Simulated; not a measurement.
**CdTe (F-43m): how G0W0 depends on its starting point**

Aim: G0W0 for CdTe (F-43m) on several starting functionals, at one mesh, band count and screening cutoff.

Calculated with an electronic-structure code; G0W0 on several functionals, plane waves, PAW.

In doubt: masses and optical values from hybrid runs of this build are listed as unsure (steps 3, 4), which bears on the screening that GW takes from such a start.

**1. Starting point**

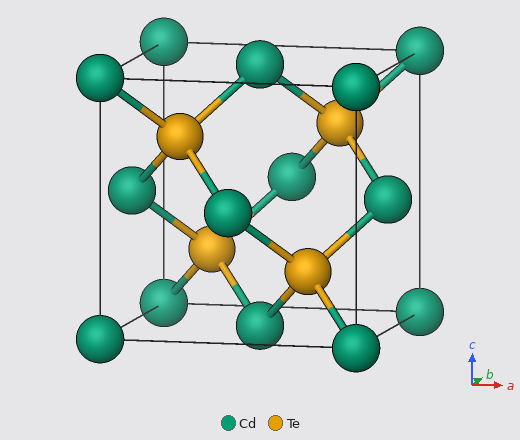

The cell as given, slightly off an axis (cadmium teal, tellurium orange). This picture shows the conventional cell, with its axes. Bonds to atoms that aren't drawn are left out. Some periodic images of atoms are drawn too.

As a file:

```cif
data_structure
_symmetry_space_group_name_H-M 'P 1'
_symmetry_Int_Tables_number 1
_cell_length_a 4.5821
_cell_length_b 4.5821
_cell_length_c 4.5821
_cell_angle_alpha 60.000
_cell_angle_beta 60.000
_cell_angle_gamma 60.000
_cell_volume 68.02
loop_
_atom_site_label
_atom_site_type_symbol
_atom_site_fract_x
_atom_site_fract_y
_atom_site_fract_z
_atom_site_occupancy
Cd1 Cd 0.00000 0.00000 0.00000 1
Te2 Te 0.25000 0.25000 0.25000 1
```

The cell and positions come from the Crystallography Open Database and are kept as given unless a step says otherwise. Spin-orbit coupling is left out unless a step names it. The default PAW set here is soft_1. Its files were made with PBE.

**2. G0W0 on PBE**

G0W0 replaces the xc potential by the self-energy, built once from these orbitals. Only a window of levels is corrected, while the sums run over the empty bands that the input names.

This step: G0W0 on PBE, plane waves, PAW.

Contents of input.yaml:

```yaml
crystal:
  lattice:
    - [0.0, 3.24, 3.24]
    - [3.24, 0.0, 3.24]
    - [3.24, 3.24, 0.0]
  atoms:
    - { symbol: Cd, position: [0.0, 0.0, 0.0] }
    - { symbol: Te, position: [0.25, 0.25, 0.25] }
kpoints:
  mp_grid: { grid: [4, 4, 4] }
hamiltonian:
  xc: pbe
  pseudopotentials: { kind: paw, paw: { folder: "./paw" } }
scf:
  occupations: { method: fixed }
gw:
  n_empty_bands: 203
  ecut_chi: 120
  qp_bands: [v2, c2]
  qp_kpoints: band_edges
  screening: { model: contour_deformation }
```

On the command line:

```console
$ dft run input.yaml --threads 3 --pin off --max-ram 92160MiB --backend cuda --events-out ev --progress --plain --runs-dir out --devices 1 --max-vram 13GiB
```

Numbers of over 12 decimals in the logs are rounded to 6 here.

What it wrote:

```text
GPUs: using 1 of 1 available (devices: 1).
Engine: dft, x86_64-unknown-linux-gnu
Pseudopotentials: kind: paw
Pseudopotential: Cd, paw, valence charge 20, recommended cutoff 420 eV (normal), <dir>
Pseudopotential: Te, paw, valence charge 16, recommended cutoff 420 eV (normal), <dir>
Functional definition: PBE
  parameter kappa = 0.804
  parameter beta = 0.066725
  exchange = pbe_x(kappa = kappa, mu = beta*pi^2/3)
  correlation = pbe_c(beta = beta)
device memory: the entry about to start is reckoned to put 1.1 GiB on a device that reports 70.1 GiB free (of which the cap on the GPU budget leaves the run 13.0 GiB)
GPU FFT provider: cuFFT
GPU libraries: cuBLAS 13.8.2, cuFFT 12.4.0, cuSOLVER 12.3.4
Crystal: 2 atoms, lattice volume = 68.024 Å³
Basis set: ecut = 420 eV, 1363 PW (Γ)
Bands: 22, of which v1, the nominal top of the filled ones, is band 18 counted from 1 (17 counted from 0)
Symmetry: 24 space group operations
Space group: F-43m (ITA 216), of the structure as read, at distance tolerance 4.1e-5 Å
k-points: 8 of 64 (time reversal used)
Non-local potential: Cd, projectors of the file, l = 0: 3, l = 1: 2, l = 2: 2, l = 3: 1
Non-local potential: Te, projectors of the file, l = 0: 2, l = 1: 2, l = 2: 2, l = 3: 1
PAW form: soft (Blöchl's): semilocal exchange-correlation on the pseudo side does not see the compensation charge
PAW one-centre angular grid: Cd, 590 points (default); XC on 64 Gauss nodes
PAW one-centre angular grid: Te, 590 points (default); XC on 64 Gauss nodes
Initial density: superposition of atomic densities (chi_scale 0.1, normalization cell, long waves kept (reshape's long-wave potential 0.00 eV rms))
Initial wavefunctions: pseudopotential atomic-orbital guess
GPU buffer pool allocated for 32768 grid points (all kernels)
GPU transforms: local potential and band sums: pruned to the plane-wave sphere, on 30×32×32
Functional: x = pbe(κ = 0.804, μ = 0.219515), c = pbe(β = 0.066725)
SCF iter   1: F=—  HF=-15235.429300 eV  |F-HF|=—  |Δ(HF+E_count)|=         —  Δρ=2.14e-2  dr2=2.13e-1  ethr=3.10e-3  ⟨swp⟩=4.6  Hψ=693  notcnv=0  defer=13
preconditioner: auto → none  [insulator: Δε(μ)=0.675 eV  Ē_g=11.547 eV  n_scr=14 (ndim 8)  ℏωp=19.1 eV  f_vac=0.156  ε∞_Penn≈3.7]
SCF iter   2: F=—  HF=-15235.406208 eV  |F-HF|=—  |Δ(HF+E_count)|=   2.31e-2  Δρ=9.02e-3  dr2=4.50e-2  ethr=5.93e-4  ⟨swp⟩=3.6  Hψ=410  notcnv=0  defer=11
SCF iter   3: F=—  HF=-15235.409749 eV  |F-HF|=—  |Δ(HF+E_count)|=   3.54e-3  Δρ=4.38e-3  dr2=8.37e-3  ethr=1.25e-4  ⟨swp⟩=2.9  Hψ=268  notcnv=0  defer=13
SCF iter   4: F=—  HF=-15235.410429 eV  |F-HF|=—  |Δ(HF+E_count)|=   6.80e-4  Δρ=5.89e-4  dr2=8.66e-5  ethr=2.32e-5  ⟨swp⟩=2.5  Hψ=328  notcnv=0  defer=12
SCF iter   5: F=—  HF=-15235.410495 eV  |F-HF|=—  |Δ(HF+E_count)|=   6.60e-5  Δρ=9.67e-5  dr2=3.32e-6  ethr=2.41e-7  ⟨swp⟩=2.8  Hψ=328  notcnv=0  defer=12
SCF iter   6: F=—  HF=-15235.410497 eV  |F-HF|=—  |Δ(HF+E_count)|=   2.31e-6  Δρ=2.63e-5  dr2=5.44e-7  ethr=9.23e-9  ⟨swp⟩=2.0  Hψ=288  notcnv=0  defer=12
SCF iter   7: F=-15235.410497 eV  HF=-15235.410497 eV  |F-HF|=1.50e-8  |Δ(HF+E_count)|=   1.78e-7  Δρ=3.60e-6  dr2=1.03e-8  ethr=2.78e-10  ⟨swp⟩=7.9  Hψ=795  notcnv=0
SCF 1 converged in 7 iterations: F = -15235.410497 eV  dr2 = 1.03e-8
  greatest PAW one-centre occupation: 1.000 electrons in one spin orbital (limit 2), on the Cd atom at site 0 (counted from 0), in its partial waves of l = 0
device memory: the entry about to start is reckoned to put 1.6 GiB on a device that reports 69.2 GiB free (of which the cap on the GPU budget leaves the run 13.0 GiB)
NSCF: frozen V_eff on 8 k-points
the band table was solved once the SCF had ended and its energy, with any forces and stress, was formed, with the checks that follow a solve (901 applications of the Hamiltonian). They found nothing against the state; the energy, forces and stress were not computed again (output.eigenvalues in the input reference)
device memory: the entry about to start is reckoned to put 4.3 GiB on a device that reports 69.7 GiB free (of which the cap on the GPU budget leaves the run 13.0 GiB)
NSCF: frozen V_eff on 8 k-points
G₀W₀ screening: q 1/8
[... further progress lines ...]
device memory: the entry about to start is reckoned to put 0.4 GiB on a device that reports 64.6 GiB free (of which the cap on the GPU budget leaves the run 13.0 GiB)
NSCF: frozen V_eff on 1 k-points
SCF converged after 7 iterations
Free energy (F): -15235.410497 eV
Harris-Foulkes:  -15235.410497 eV  (|F-HF|=1.50e-8)
Internal energy: -15235.410497 eV  (E = F + TS)
E sigma→0 (E₀):  -15235.410497 eV
Fermi energy:    7.483641 eV
--- Per-component energies (eV) ---
  E_band       = -789.246988
  E_kinetic    = 613.339384
  E_local      = -5809.596918  (includes V_loc(G=0)·N_el)
  E_nonlocal   = 186.737276
  E_hartree    = 2737.292735
  E_xc         = -278.864804
  E_vxc        = -297.875958  (∫ρ·V_xc dr)
  E_paw        = -8772.294278  (= ΣΔE_a)
  E_vpaw       = -956.431572  (= ΣTr[D̂ρ^β])
  E_aug_tail   = 0.000394  (compensation charges beyond the density's cutoff)
  E_ewald      = -3912.024287
  E_smearing   = -0.000000  (= −TS)
  E_closure    = 0.000000  (closes the sum)
  Σ components = -15235.410497   (vs F -15235.410497, Δ=0.00e0)
--- Band table (eV; the first three rows and the last of 8) ---
  k-point 0: bands = [... 14 lower, -0.5667, 7.4836, 7.4836, 7.4836, 8.2436, 12.0835, 12.0835, 12.0835]
  k-point 1: bands = [... 14 lower, -0.5670, 4.7536, 7.0541, 7.0541, 9.4647, 12.6353, 12.6353, 12.8449]
  k-point 2: bands = [... 14 lower, -0.2096, 3.0530, 6.7070, 6.7070, 9.2939, 12.6758, 12.6758, 14.5445]
  k-point 7: bands = [... 14 lower, 0.0130, 3.2904, 5.1585, 5.2837, 11.7323, 12.1630, 13.0387, 13.7932]
--- G₀W₀: contour deformation, 8 samples at zero and on the imaginary axis and 2 off it, 64 q-points, 203 empty bands' worth ---
  eigenvalues of the whole cell's RPA ε∞ on this k-mesh (on a slab, of 1 + 4πα/V) = 26.2207, 26.2207, 26.2207; static W/v taken at q = 0 is 0.038138
  bands read: the sum over 221 bands ends inside a degenerate multiplet in 2 slots, whose members it reads at an even weight; the widest, k=3: bands 221 to 222 (counted from 1) at 1/2 each
  gw.qp_kpoints: band_edges: 5 of 8 stored k-points solved, in 1 pass; an edge of the gap read off the rows below is read off those points alone
    valence top: of the k-points left out ik 5 came nearest to being solved in a further pass, in band 18 (counted from 1, as in the quasiparticle table): it holds the edge there only if its correction is more favourable than any solved in that band by at least 0.808 eV; those differ by 0.113 eV
    conduction bottom: of the k-points left out ik 4 came nearest to being solved in a further pass, in band 19 (counted from 1, as in the quasiparticle table): it holds the edge there only if its correction is more favourable than any solved in that band by at least 1.960 eV; those differ by 0.270 eV
    ik  band        ε_KS         Σx   Σc(E_QP)       V_xc       Z   E_QP_lin       E_QP  E_QP is
     0    17      7.4836   -17.9267     1.5192   -15.8956  0.7367     6.9520     6.9718  root
     0    18      7.4836   -17.9267     1.5192   -15.8956  0.7367     6.9520     6.9718  root
     0    19      8.2436    -9.3527    -3.8705   -13.3171  0.7586     8.3380     8.3376  root
     0    20     12.0835    -6.6240    -4.1743   -10.8587  0.7406    12.1441    12.1439  root
     1    17      7.0541   -17.3052     1.6137   -15.1479  0.7335     6.4866     6.5105  root
     1    18      7.0541   -17.3052     1.6137   -15.1479  0.7335     6.4866     6.5105  root
     1    19      9.4647    -8.7070    -3.9062   -12.7008  0.7527     9.5526     9.5523  root
     1    20     12.6353    -6.7439    -4.3103   -11.1248  0.7354    12.7061    12.7059  root
     2    17      6.7070   -16.9213     1.7274   -14.6241  0.7298     6.1093     6.1372  root
     2    18      6.7070   -16.9213     1.7274   -14.6241  0.7298     6.1093     6.1372  root
     2    19      9.2939    -8.3720    -3.8671   -12.3137  0.7553     9.3688     9.3686  root
     2    20     12.6758    -6.5122    -4.2346   -10.7850  0.7348    12.7139    12.7138  root
     3    17      6.3955   -16.4673     1.7874   -14.0965  0.7267     5.7814     5.8121  root
     3    18      6.3955   -16.4673     1.7874   -14.0965  0.7267     5.7814     5.8121  root
     3    19     10.4191    -8.8810    -4.0008   -13.0019  0.7450    10.5399    10.5392  root
     3    20     10.8130    -6.4781    -3.8735   -10.2775  0.7555    10.7392    10.7388  root
     6    17      5.6167   -15.6897     2.0668   -12.9983  0.7148     4.9517     4.9921  root
     6    18      5.6167   -15.6897     2.0668   -12.9983  0.7148     4.9517     4.9921  root
     6    19     10.0843    -5.9179    -3.6168    -9.3846  0.7623     9.9352     9.9342  root
     6    20     10.1522    -8.1022    -3.8110   -11.9523  0.7517    10.1914    10.1913  root
```

Wall time 21 s (1 × NVIDIA H100 80GB HBM3 (shared by 6 runs) with 3 threads of AMD EPYC 7R13 (Zen 3), shared host); peak memory 1.2 GiB.

Numbers from this step:

```yaml
bands_summed: 221
rpa_eps_infinity_on_this_mesh_eigenvalues: 26.22, 26.22, 26.22
plane_waves_in_the_screening_matrix: 181
q_points_in_the_mesh: 64
g0w0_gap_on_the_mesh: 1.366 eV
k_of_the_valence_top: 0, 0, 0
k_of_the_conduction_bottom: 0, 0, 0
starting_gap_on_the_mesh: 0.7600 eV
z_at_the_valence_top: 0.7367
z_at_the_conduction_bottom: 0.7586
least_direct_g0w0_gap_on_the_computed_points: 1.366 eV
```

The gap on the mesh goes from 0.76 eV to 1.37 eV, a correction of +0.61 eV. Between the two edge states, bare exchange in place of the xc potential would open the gap by 6.00 eV, and correlation takes back 5.39 eV.

**3. G0W0 on HSE06**

The same correction from a different start measures what one shot leaves open.

This step: G0W0 on HSE06, plane waves, PAW.

Edit input.yaml of step 2 so:

```diff
@@ -11,3 +11,3 @@
 hamiltonian:
-  xc: pbe
+  xc: hse06
   pseudopotentials: { kind: paw, paw: { folder: "./paw" } }
```

What it wrote:

```text
GPUs: using 1 of 1 available (devices: 1).
[...]
davidson cushion auto → on  (no smearing: the cushion is to keep the highest requested band from converging to the state above it; pin scf.eigensolver.cushion to override)
[...]
GPU FFT provider: cuFFT
GPU libraries: cuBLAS 13.8.2, cuFFT 12.4.0, cuSOLVER 12.3.4
Crystal: 2 atoms, lattice volume = 68.024 Å³
Basis set: ecut = 420 eV, 1363 PW (Γ)
Bands: 22, of which v1, the nominal top of the filled ones, is band 18 counted from 1 (17 counted from 0)
[... 1 set-up line as in the run before ...]
[...]
k-points: 8 of 64 (time reversal used)
[...]
GPU buffer pool allocated for 32768 grid points (all kernels)
[...]
iter 1 solved again at ethr=5.87e-4 eV; its pass at ethr=1.00e-1 eV (dr2=2.11e-1 eV) is discarded
[...]
SCF iter   5: F=-15235.410348 eV  HF=-15235.410348 eV  |F-HF|=6.92e-7  |Δ(HF+E_count)|=   7.88e-5  Δρ=1.35e-4  dr2=7.61e-6  ethr=2.85e-7  ⟨swp⟩=3.5  Hψ=482  notcnv=0
SCF 1 stopped early in 5 iterations: F = -15235.410348 eV  dr2 = 7.61e-6
[...]
GPU FFT provider: cuFFT
GPU libraries: cuBLAS 13.8.2, cuFFT 12.4.0, cuSOLVER 12.3.4
[...]
GPU buffer pool allocated for 32768 grid points (all kernels)
[...]
Free energy (F): -15243.740439 eV
Frozen-core exchange: fock
[...]
Internal energy: -15243.740439 eV  (E = F + TS)
E sigma→0 (E₀):  -15243.740439 eV
Fermi energy:    6.982782 eV
[...]
--- Band table (eV; the first three rows and the last of 8) ---
  k-point 0: bands = [... 14 lower, -2.3950, 6.9828, 6.9828, 6.9828, 8.6330, 12.4488]
  k-point 1: bands = [... 14 lower, -2.3957, 4.1353, 6.5277, 6.5277, 9.8290, 13.0304]
  k-point 2: bands = [... 14 lower, -1.9338, 2.2469, 6.1539, 6.1539, 9.6373, 13.0359]
  k-point 7: bands = [... 14 lower, -1.6608, 2.5420, 4.4799, 4.6508, 12.2382, 12.4068]
  guard bands above this table: 2 of the run's 22 bands. The solve was not asked for them (output.publish_guard_bands: true or output.eigenvalues: true publishes all)
[...]
0    17      6.9828   -17.7378     1.3175   -16.1568  0.7822     6.7179     6.7192  root
     0    18      6.9828   -17.7378     1.3175   -16.1568  0.7822     6.7179     6.7192  root
     0    19      8.6330    -8.8610    -3.7776   -12.6146  0.8026     8.6091     8.6090  root
     0    20     12.4488    -6.4456    -3.9344   -10.3449  0.7880    12.4137    12.4137  root
     1    17      6.5277   -17.1685     1.3922   -15.4915  0.7793     6.2413     6.2430  root
     1    18      6.5277   -17.1685     1.3922   -15.4915  0.7793     6.2413     6.2430  root
     1    19      9.8290    -8.2928    -3.7933   -12.0769  0.7975     9.8198     9.8198  root
     1    20     13.0304    -6.5264    -4.0473   -10.5291  0.7816    12.9857    12.9856  root
[...]
6    17      4.9834   -15.6604     1.7559   -13.5729  0.7640     4.6490     4.6518  root
     6    18      4.9834   -15.6604     1.7559   -13.5729  0.7640     4.6490     4.6518  root
     6    19     10.2648    -5.6354    -3.4572    -8.9314  0.8058    10.1040    10.1036  root
     6    20     10.4417    -7.6408    -3.6442   -11.2648  0.7971    10.4215    10.4215  root
```

The job ended after 38 s (1 × NVIDIA H100 80GB HBM3 (shared by 6 runs) with 3 threads; peak memory 1.3 GiB).

This step gave:

| Quantity | Value |
| --- | --- |
| bands summed | 221 |
| RPA ε∞ on this mesh (eigenvalues) | 8.883, 8.883, 8.883 |
| plane waves in the screening matrix | 181 |
| q-points in the mesh | 64 |
| G0W0 gap on the mesh | 1.890 eV |
| k of the valence top | 0, 0, 0 |
| k of the conduction bottom | 0, 0, 0 |
| starting gap on the mesh | 1.650 eV |
| Z at the valence top | 0.7822 |
| Z at the conduction bottom | 0.8026 |
| least direct G0W0 gap on the computed points | 1.890 eV |

Against the run with 4×4×4 mesh, 203 empty bands, screening to 120 eV on PBE, the gap moves by +0.52 eV, while the start moved by +0.89 eV.

**4. G0W0 on PBE0**

This step: G0W0 on PBE0, plane waves, PAW.

Edit input.yaml of step 3 so:

```diff
@@ -11,3 +11,3 @@
 hamiltonian:
-  xc: hse06
+  xc: pbe0
   pseudopotentials: { kind: paw, paw: { folder: "./paw" } }
```

What it wrote:

```text
GPUs: using 1 of 1 available (devices: 1).
[...]
GPU FFT provider: cuFFT
GPU libraries: cuBLAS 13.8.2, cuFFT 12.4.0, cuSOLVER 12.3.4
Crystal: 2 atoms, lattice volume = 68.024 Å³
Basis set: ecut = 420 eV, 1363 PW (Γ)
Bands: 22, of which v1, the nominal top of the filled ones, is band 18 counted from 1 (17 counted from 0)
[... 1 set-up line as in the run before ...]
[...]
k-points: 8 of 64 (time reversal used)
[...]
1    19     10.1507    -8.2666    -3.6994   -11.7361  0.8154     9.9214     9.9207  root
     1    20     13.3813    -6.5215    -3.9138   -10.1705  0.8021    13.1175    13.1164  root
[...]
6    17      4.6002   -15.6577     1.6254   -13.9442  0.7856     4.5120     4.5121  root
     6    18      4.6002   -15.6577     1.6254   -13.9442  0.7856     4.5120     4.5121  root
     6    19     10.5773    -5.6298    -3.3546    -8.6108  0.8232    10.2054    10.2037  root
     6    20     10.7762    -7.6005    -3.5388   -10.8874  0.8151    10.5251    10.5244  root
[key lines of the parts left out:]
Free energy (F): -15242.241592 eV
Fermi energy:    6.641395 eV
```

Wall time 31 s (1 × NVIDIA H100 80GB HBM3 (shared by 6 runs) with 3 threads); peak memory 1.3 GiB; 20 s of CPU time.

Numbers from this step:

```yaml
bands_summed: 221
rpa_eps_infinity_on_this_mesh_eigenvalues: 7.161, 7.161, 7.161
plane_waves_in_the_screening_matrix: 181
g0w0_gap_on_the_mesh: 2.090 eV
k_of_the_valence_top: 0, 0, 0
k_of_the_conduction_bottom: 0, 0, 0
starting_gap_on_the_mesh: 2.291 eV
least_direct_g0w0_gap_on_the_computed_points: 2.090 eV
```

Against the run with 4×4×4 mesh, 203 empty bands, screening to 120 eV on HSE06, the gap moves by +0.20 eV, while the start moved by +0.64 eV.

**5. Side by side**

All on the 4×4×4 mesh with 203 empty bands and screening to 120 eV. Times are wall times on 1 × NVIDIA H100 80GB HBM3 (shared by 6 runs) with 3 threads of AMD EPYC 7R13 (Zen 3), shared host, good to a factor of about two.

| start | starting gap (eV) | shift (eV) | G0W0 gap (eV) | RPA ε∞ (harmonic mean) | Z (valence, conduction) | time |
| --- | --- | --- | --- | --- | --- | --- |
| PBE | 0.76 | +0.61 | 1.37 | 26.22 | 0.74, 0.76 | 21 s |
| HSE06 | 1.65 | +0.24 | 1.89 | 8.88 | 0.78, 0.80 | 38 s |
| PBE0 | 2.29 | −0.20 | 2.09 | 7.16 | 0.80, 0.82 | 31 s |

How the two edges are built up, in eV (the quasiparticle level is the starting level plus Σx plus Σc less Vxc):

| run | edge | start | Σx | Σc | Vxc | Z | QP |
| --- | --- | --- | --- | --- | --- | --- | --- |
| PBE | valence top | 7.48 | -17.93 | 1.52 | -15.90 | 0.74 | 6.97 |
| PBE | conduction bottom | 8.24 | -9.35 | -3.87 | -13.32 | 0.76 | 8.34 |
| HSE06 | valence top | 6.98 | -17.74 | 1.32 | -16.16 | 0.78 | 6.72 |
| HSE06 | conduction bottom | 8.63 | -8.86 | -3.78 | -12.61 | 0.80 | 8.61 |
| PBE0 | valence top | 6.64 | -17.74 | 1.23 | -16.49 | 0.80 | 6.61 |
| PBE0 | conduction bottom | 8.93 | -8.84 | -3.69 | -12.30 | 0.82 | 8.70 |

For a hybrid start, Vxc holds its share of exact exchange.

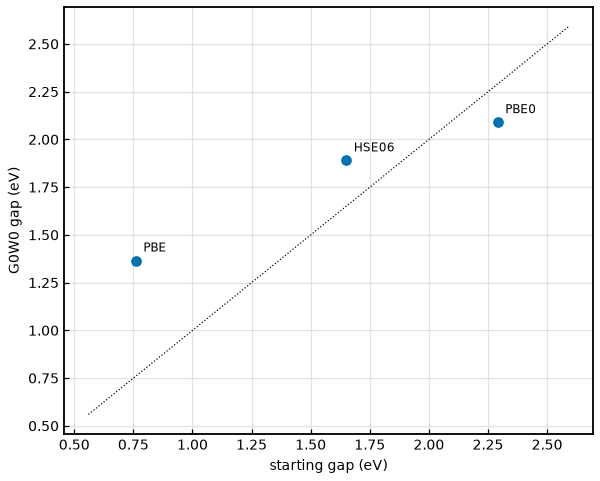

G0W0 gap against starting gap; on the dotted line the correction would vanish.

**6. Summary of results**

| Item | Value |
| --- | --- |
| G0W0@PBE | 1.37 eV (start 0.76 eV) |
| G0W0@HSE06 | 1.89 eV (start 1.65 eV) |
| G0W0@PBE0 | 2.09 eV (start 2.29 eV) |
| known limits | not at the basis limit; mesh may overstate the screening; no spin-orbit coupling; coarse k mesh |

What this shows: The starting gaps span 1.53 eV and the G0W0 gaps 0.72 eV. Between PBE and PBE0, 0.72 eV of the 1.53 eV survives, 47 %. PBE0 screens less than PBE (ε∞ 7.16 against 26.22). Of the 0.72 eV by which its G0W0 gap is higher, the correlation part gives +0.47 eV, and exchange with the one-particle terms, which follow the orbitals, +0.25 eV. On PBE0 the correction is negative: that start lies above its own G0W0 value. The smallest correction, −0.20 eV, is on PBE0, the start nearest to reproducing itself, though another is as near within the errors. Bands and cutoff are finite, so the gap is not at the basis limit. The miss can reach some tenths of an eV and take either sign; the mesh is an error of its own. The 4×4×4 mesh is coarse for this cell (its supercell is 18 Å along the shortest edge). The RPA ε∞ on it, from the PBE start, is 26.22; such meshes misread the long-range screening, most where the gap is narrow. The program warns that the mesh is coarse for exact exchange, which bears on the hybrid start's gap. For the PBE start: The RPA ε∞ on this mesh reaches over 25; with a narrow direct gap a coarse mesh can overstate it, and the correction is then too small. The many-body steps are scalar-relativistic: spin-orbit coupling is not in them.

[Paths, hosts, dates, memory and timing lines, banners, echoed tables and standing remarks are left out of the program output.]

[Logs are printed without paths, hosts, clocks, repeated set-up lines and the standing remarks that a program may print on its own settings, such as how far it seeks lower states.]

[Runs of the session that timed out or met a known fault of the program may be left out.]

[Cells called generated may have been cut or substituted from an entry of the Crystallography Open Database or the Materials Project.]

[Hosts, paths, dates, database ids (printed as entryN), source tags and the programs' standing remarks are cut or masked in the printed files.]
